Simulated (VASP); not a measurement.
# SrMn2As2: structure and properties in VASP, part 2 of 5

How well does r2SCAN reproduce what experiment finds for SrMn2As2? The cell is relaxed first, and properties follow on it. Left out of this account: 4 further runs (self-consistent run: a volume scan without its fit). The start is a computed cell from the Materials Project.

VASP 6.6.1; r2SCAN, spin-polarised from a ferromagnetic start; plane waves and PAW (Sr_sv, Mn_pv, As).

Still holding for the runs below: The magnetic state follows from one typed start and may not be the lowest. Experiment finds antiferromagnetic order in this phase (below 118 K, arxiv:1605.02004), so this ferromagnetic run describes another state. The k-mesh is coarse for a metal.

So far: Starting point; Relaxing cell and atoms (r2SCAN).

## Step 2: Relaxing cell and atoms (r2SCAN) (continued)

Step by step:

| step | energy less that of the first step (eV) | largest force (eV/Å) | pressure (GPa) | volume (Å³) |
| --- | --- | --- | --- | --- |
| 1 | 0.0000 | 1.3865 | 8.75 | 105.79 |
| 2 | -0.4815 | 0.2030 | -1.50 | 124.49 |
| 3 | -0.4935 | 0.2860 | -0.31 | 121.63 |
| 4 | -0.5550 | 0.2544 | -0.48 | 122.01 |
| 5 | -0.5814 | 0.2777 | -0.63 | 122.35 |
| 6 | -0.5819 | 0.2829 | -0.64 | 122.39 |
| 7 | -0.5966 | 0.1277 | 0.06 | 120.40 |
| 8 | -0.5978 | 0.1001 | 0.26 | 119.80 |
| 9 | -0.5979 | 0.0920 | 0.33 | 119.61 |
| 10 | -0.5992 | 0.0472 | -0.10 | 120.42 |
| 11 | -0.5993 | 0.0399 | -0.04 | 120.30 |
| 12 | -0.5993 | 0.0417 | -0.06 | 120.35 |
| 13 | -0.5997 | 0.0286 | -0.03 | 120.28 |
| 14 | -0.5999 | 0.0193 | 0.00 | 120.23 |
| 15 | -0.6001 | 0.0017 | 0.07 | 120.14 |
| 16 | -0.6001 | 0.0034 | 0.07 | 120.15 |
| 17 | -0.6001 | 0.0114 | 0.03 | 120.19 |
| 18 | -0.6001 | 0.0050 | 0.05 | 120.16 |
| 19 | -0.6001 | 0.0043 | 0.05 | 120.16 |
| 20 | -0.6001 | 0.0005 | -0.04 | 120.39 |

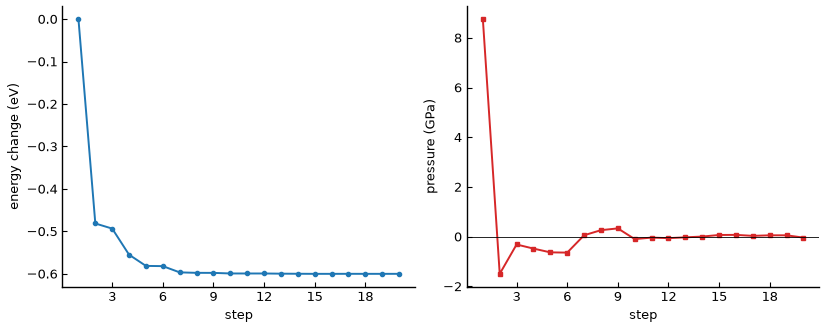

Energy and pressure along the relaxation.

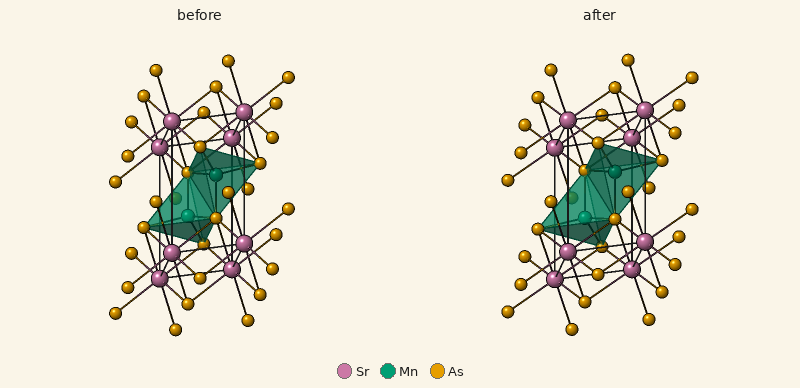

Before and after, at one scale.

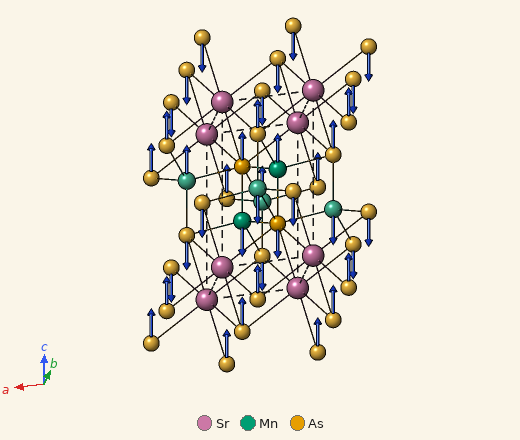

Displacements in the relaxation, exaggerated, measured against the changing cell; the longest in the cell stands for 0.11 Å. Some periodic images of atoms are drawn too.

| conventional cell, symmetrised | before | after | change |
| --- | --- | --- | --- |
| a (Å) | 4.076 | 4.346 | +6.6 % |
| b (Å) | 4.076 | 4.346 | +6.6 % |
| c (Å) | 7.351 | 7.360 | +0.1 % |
| volume (Å³/atom) | 21.16 | 24.08 | +13.8 % |

The atoms that moved most (Å, as changes of fractional coordinates times the final cell):

```csv
atom,dx,dy,dz,length
Mn2,0.000,0.000,-0.112,0.112
Mn3,0.000,0.000,0.112,0.112
As4,0.000,0.000,0.111,0.111
As5,0.000,0.000,-0.111,0.111
```

The relaxed structure:

```xyz
5
Lattice="4.3459 0.0000 0.0000 -2.1730 3.7637 0.0000 0.0000 0.0000 7.3604" Properties=species:S:1:pos:R:3 pbc="T T T"
Sr    0.0000    0.0000    0.0000
Mn    2.1730    1.2546    2.7413
Mn    0.0000    2.5091    4.6191
As    2.1730    1.2546    5.3951
As    0.0000    2.5091    1.9652
```

This step gave:

* electrons: 46
* bands: 31
* irreducible k-points: 35
* symmetry operations: 12
* free energy (TOTEN): -78.1805 eV
* energy at zero smearing: -78.1804 eV
* Fermi energy: 4.478 eV
* pressure: -0.03748 GPa
* moment of the cell, from the last line of the log: 9.853 μB
* metallic: yes
* SCF cycles over all ionic steps: 212

Spin moment in the PAW sphere by atom:

| atom | spin moment in the PAW sphere (μB) |
| --- | --- |
| Sr1 | 0.05 |
| Mn2 | 4.38 |
| Mn3 | 4.38 |
| As4 | 0.02 |
| As5 | 0.02 |

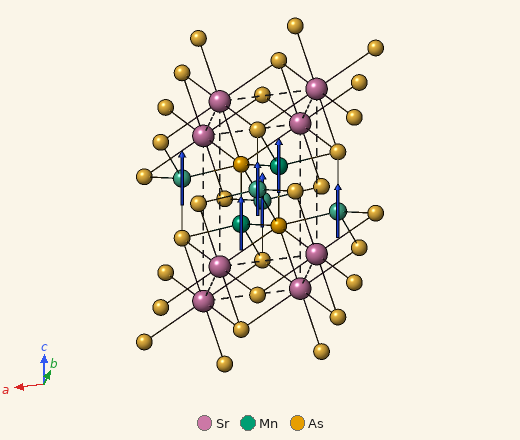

Spin moment in the PAW sphere as arrows, the longest 4.38 μB. Up and down stand for the sign. Arrows give size and sign along the axis of quantisation, drawn up and down the page. Some periodic images of atoms are drawn too.

It ends with a largest force of 0.001 eV/Å and a pressure of -0.04 GPa.

## Step 3: Second relaxation

The basis stayed that of the start cell while the cell moved. A rerun from the cell reached resets it; the error of the finite cutoff stays. The mesh changes with the cell too.

The input, INCAR:

```
SYSTEM = SrMn2As2
PREC = Accurate
ENCUT = 400
EDIFF = 1E-06
NELM = 100
ISMEAR = 1
SIGMA = 0.2
LREAL = .FALSE.
ALGO = Normal
METAGGA = R2SCAN
LASPH = .TRUE.
NBANDS = 31
ISPIN = 2
MAGMOM = 0 4 4 0 0
LMAXMIX = 4
LORBIT = 11
LWAVE = .FALSE.
LCHARG = .FALSE.
KPAR = 4
IBRION = 2
NSW = 60
ISIF = 3
EDIFFG = -0.01
```

The input, POSCAR:

```
SrMn2As2
1.0
    4.3459238143      0.0000000000      0.0000000000
   -2.1729619072      3.7636804261      0.0000000000
    0.0000000000      0.0000000000      7.3603899605
Sr Mn As
1 2 2
Direct
    0.0000000000      0.0000000000      0.0000000000
    0.6666666700      0.3333333300      0.3724438206
    0.3333333300      0.6666666700      0.6275561794
    0.6666666700      0.3333333300      0.7329967095
    0.3333333300      0.6666666700      0.2670032905
```

The input, KPOINTS:

```
Automatic mesh
0
Gamma
7 7 4
0 0 0
```

PAW data sets: Sr_sv, Mn_pv and As (PBE family, release 64).

The run is started by

```console
> mpirun -np 4 vasp_std
```

Log:

```text
[banner, memory and clock lines left out]
running    4 mpi-ranks, on    1 nodes
 distrk:  each k-point on    1 cores,    4 groups
 distr:  one band on    1 cores,    1 groups

 POSCAR found type information on POSCAR SrMnAs
 POSCAR found :  3 types and       5 ions
 [... a notice as in an earlier step ...]

 LDA part: xc-table for (None), standard interpolation
 POSCAR, INCAR and KPOINTS ok, starting setup
 FFT: planning ... GRIDC
 FFT: planning ... GRID_SOFT
 FFT: planning ... GRID
 WAVECAR not read
 entering main loop
       N       E                     dE             d eps       ncg     rms          rms(c)
DAV:   1     0.323942801316E+03    0.32394E+03   -0.22133E+04  4000   0.126E+03
DAV:   2    -0.624071858822E+02   -0.38635E+03   -0.37221E+03  3652   0.369E+02
DAV:   3    -0.891597272491E+02   -0.26753E+02   -0.26344E+02  4576   0.971E+01
DAV:   4    -0.903353451070E+02   -0.11756E+01   -0.11663E+01  5847   0.161E+01
DAV:   5    -0.903524156220E+02   -0.17071E-01   -0.17064E-01  4524   0.181E+00    0.225E+01
DAV:   6    -0.795612983998E+02    0.10791E+02   -0.69794E+01  4969   0.633E+01    0.238E+01
DAV:   7    -0.777041710756E+02    0.18571E+01   -0.15765E+01  4333   0.346E+01    0.120E+01
DAV:   8    -0.781442088840E+02   -0.44004E+00   -0.15532E+00  4278   0.775E+00    0.732E+00
DAV:   9    -0.780471644314E+02    0.97044E-01   -0.11761E+00  4435   0.585E+00    0.412E+00
DAV:  10    -0.782054859753E+02   -0.15832E+00   -0.37990E-01  4095   0.405E+00    0.136E+00
DAV:  11    -0.782075623116E+02   -0.20763E-02   -0.20256E-02  4443   0.107E+00    0.731E-01
DAV:  12    -0.782082141263E+02   -0.65181E-03   -0.34757E-03  4882   0.408E-01    0.310E-01
DAV:  13    -0.782083632275E+02   -0.14910E-03   -0.22800E-03  4447   0.276E-01    0.132E-01
DAV:  14    -0.782087152584E+02   -0.35203E-03   -0.27092E-04  4307   0.104E-01    0.553E-02
DAV:  15    -0.782087343334E+02   -0.19075E-04   -0.26020E-05  4682   0.439E-02    0.198E-02
DAV:  16    -0.782087479522E+02   -0.13619E-04   -0.60898E-06  3775   0.170E-02    0.772E-03
DAV:  17    -0.782087439476E+02    0.40046E-05   -0.10134E-06  2895   0.634E-03    0.303E-03
DAV:  18    -0.782087458326E+02   -0.18850E-05   -0.28021E-07  2310   0.395E-03    0.125E-03
DAV:  19    -0.782087438573E+02    0.19753E-05   -0.63032E-08  2205   0.187E-03    0.654E-04
DAV:  20    -0.782087440711E+02   -0.21373E-06   -0.16827E-08  2128   0.764E-04
   1 F= -.78208744E+02 E0= -.78208888E+02  d E =-.782087E+02  mag=     9.8582
 curvature:   0.00 expect dE= 0.000E+00 dE for cont linesearch  0.000E+00
 trial: gam= 0.00000 g(F)=  0.269E-06 g(S)=  0.153E-03 ort = 0.000E+00 (trialstep = 0.100E+01)
 search vector abs. value=  0.153E-03
 bond charge predicted
       N       E                     dE             d eps       ncg     rms          rms(c)
DAV:   1    -0.782111415929E+02   -0.23977E-02   -0.44128E-02  3777   0.219E+00    0.493E-01
DAV:   2    -0.782086384960E+02    0.25031E-02   -0.10454E-02  4112   0.118E+00    0.433E-01
DAV:   3    -0.782089813663E+02   -0.34287E-03   -0.48485E-04  4017   0.164E-01    0.874E-02
DAV:   4    -0.782089138474E+02    0.67519E-04   -0.22413E-04  5251   0.975E-02    0.515E-02
DAV:   5    -0.782088981023E+02    0.15745E-04   -0.11732E-04  5079   0.593E-02    0.317E-02
DAV:   6    -0.782088845757E+02    0.13527E-04   -0.12198E-05  5062   0.155E-02    0.190E-02
DAV:   7    -0.782088760800E+02    0.84957E-05   -0.30055E-06  4311   0.121E-02    0.657E-03
DAV:   8    -0.782088723417E+02    0.37383E-05   -0.66365E-07  2256   0.588E-03    0.259E-03
DAV:   9    -0.782088722305E+02    0.11121E-06   -0.19647E-07  2016   0.233E-03
   2 F= -.78208872E+02 E0= -.78209012E+02  d E =-.128159E-03  mag=     9.8532
 trial-energy change:   -0.000128  1 .order   -0.000068   -0.000153    0.000017
 step:   0.9673(harm=  0.9002)  dis= 0.00008  next Energy=   -78.208873 (dE=-0.128E-03)
 reached required accuracy - stopping structural energy minimisation
```

The job ended after 4.9 min (4 MPI ranks of AMD EPYC 7R43, shared host; peak memory 1.1 GiB).

OUTCAR, selected parts (step 3):

```text
  LATTYP: Found a hexagonal cell.
 ALAT       =     4.3459238143
 C/A-ratio  =     1.6936306928

The static configuration has the point symmetry D_3d.

 Found     28 irreducible k-points:

   k-points           NKPTS =     28   k-points in BZ     NKDIM =     28   number of bands    NBANDS=     31

   ENCUT  =  400.0 eV  29.40 Ry    5.42 a.u.   7.09  7.09 12.00*2*pi/ulx,y,z

   NELECT =      46.0000    total number of electrons

 E-fermi :   4.4886

 spin component 1
 k-point     1 :       0.0000    0.0000    0.0000
  band No.  band energies     occupation
    ...
     21       0.6622      1.00000
     22       0.7535      1.00000
     23       0.7536      1.00000
     24       3.6450      1.00000
     25       3.6450      1.00000
     26       4.7008     -0.03036
     27       4.9031     -0.00628
     28       4.9031     -0.00628
     29       5.3987     -0.00000
     30       6.0895     -0.00000
    ...

 k-point     2 :       0.1429    0.0000    0.0000
  band No.  band energies     occupation
    ...
     23       0.8428      1.00000
     24       2.7566      1.00000
     25       3.4201      1.00000
     26       3.5379      1.00000
     27       4.4024      0.82982
     28       4.4944      0.47569
     29       6.2088     -0.00000
     30       6.6419     -0.00000
     31       7.3704     -0.00000

 k-point     3 :       0.2857    0.0000    0.0000
  band No.  band energies     occupation
    ...
     24       1.5816      1.00000
     25       2.2794      1.00000
     26       2.8736      1.00000
     27       3.5731      1.00000
     28       3.8971      1.00012
     29       6.2902     -0.00000
     30       6.9436     -0.00000
     31       8.4158     -0.00000

 k-point     4 :       0.4286    0.0000    0.0000
  band No.  band energies     occupation
    ...
     24       1.5747      1.00000
     25       1.6749      1.00000
     26       2.3647      1.00000
     27       2.7364      1.00000
     28       3.5666      1.00000
     29       6.0097     -0.00000
     30       7.4797     -0.00000
     31       8.2171     -0.00000

  Total        0.0041158      0.0041158      0.0277726     -0.0000000      0.0000000      0.0000000
  in kB        0.0548832      0.0548832      0.3703410     -0.0000000      0.0000000      0.0000000
  external PRESSURE =       0.1600358 kB  Pullay stress =       0.0000000 kB

  energy-cutoff  :      400.00
  volume of cell :      120.15
      direct lattice vectors                 reciprocal lattice vectors
     4.342369835  0.000000000  0.000000000     0.230288998  0.132957415 -0.000000000
    -2.171184917  3.760602590 -0.000000000    -0.000000000  0.265914830  0.000000000
     0.000000000  0.000000000  7.357676908    -0.000000000  0.000000000  0.135912464

 POSITION                                       TOTAL-FORCE (eV/Angst)
 -----------------------------------------------------------------------------------
      0.00000      0.00000      0.00000         0.000000      0.000000      0.000000
      2.17118      1.25353      2.74024         0.000000      0.000000      0.000794
     -0.00000      2.50707      4.61743        -0.000000     -0.000000     -0.000794
      2.17118      1.25353      5.39317         0.000000     -0.000000      0.003188
     -0.00000      2.50707      1.96450        -0.000000      0.000000     -0.003188
 -----------------------------------------------------------------------------------
    total drift:                                0.000000      0.000000     -0.000000

  FREE ENERGIE OF THE ION-ELECTRON SYSTEM (eV)
  ---------------------------------------------------
  free  energy   TOTEN  =       -78.2088722305 eV

  energy  without entropy=      -78.2092907932  energy(sigma->0) =      -78.20901175

 total charge
# of ion       s       p       d       tot
------------------------------------------
    1        2.010   5.861   0.207   8.078
    2        0.288   6.209   4.854  11.351
    3        0.288   6.209   4.854  11.351
    4        1.193   1.682   0.019   2.894
    5        1.193   1.682   0.019   2.894
--------------------------------------------------
tot          4.970  21.643   9.954  36.567

 magnetization (x)
# of ion       s       p       d       tot
------------------------------------------
    1        0.003   0.006   0.042   0.050
    2        0.050   0.061   4.267   4.378
    3        0.050   0.061   4.267   4.378
    4        0.009   0.004   0.011   0.024
    5        0.009   0.004   0.011   0.024
--------------------------------------------------
tot          0.122   0.135   8.597   8.854

[... 3 parts as in an earlier step ...]

[... 11 further parts left out ...]
```

CONTCAR:

```
SrMn2As2
   1.00000000000000
     4.3423698347277844    0.0000000000000472    0.0000000000000000
    -2.1711849174138105    3.7606025895058965   -0.0000000000000000
     0.0000000000000000    0.0000000000000000    7.3576769082866669
  Sr              Mn              As
     1     2     2
Direct
     0.0000000000000000    0.0000000000000000    0.0000000000000000
     0.6666666699999979    0.3333333300000021    0.3724332353550316
     0.3333333300000021    0.6666666699999979    0.6275667646449684
     0.6666666699999979    0.3333333300000021    0.7329995247624422
     0.3333333300000021    0.6666666699999979    0.2670004752375578
```

Little changed from the start: no atom moved by 0.005 Å and no cell edge by 0.1 %.

This step gave:

| Item | Value |
| --- | --- |
| irreducible k-points | 28 |
| free energy (TOTEN) | -78.2089 eV |
| energy at zero smearing | -78.2090 eV |
| Fermi energy | 4.489 eV |
| pressure | 0.01600 GPa |
| SCF cycles over all ionic steps | 29 |

It ends with a largest force of 0.003 eV/Å and a pressure of 0.02 GPa.

(Part 2 of 5 ends here.)

[Lines on the potential files, build, host, timing and source positions are cut from VASP's logs without a mark.]

[Logs are printed without paths, hosts, clocks, repeated set-up lines and the standing remarks that a program may print on its own settings, such as how far it seeks lower states.]

[Hosts, paths, dates, database ids (printed as entryN), source tags and the programs' standing remarks are cut or masked in the printed files.]

[A measured line is paired with the nearest computed mode of its activity, which favours agreement.]

[In band tables of VASP the shares of atoms and orbitals are scaled to a sum of 1 inside the atoms' spheres.]
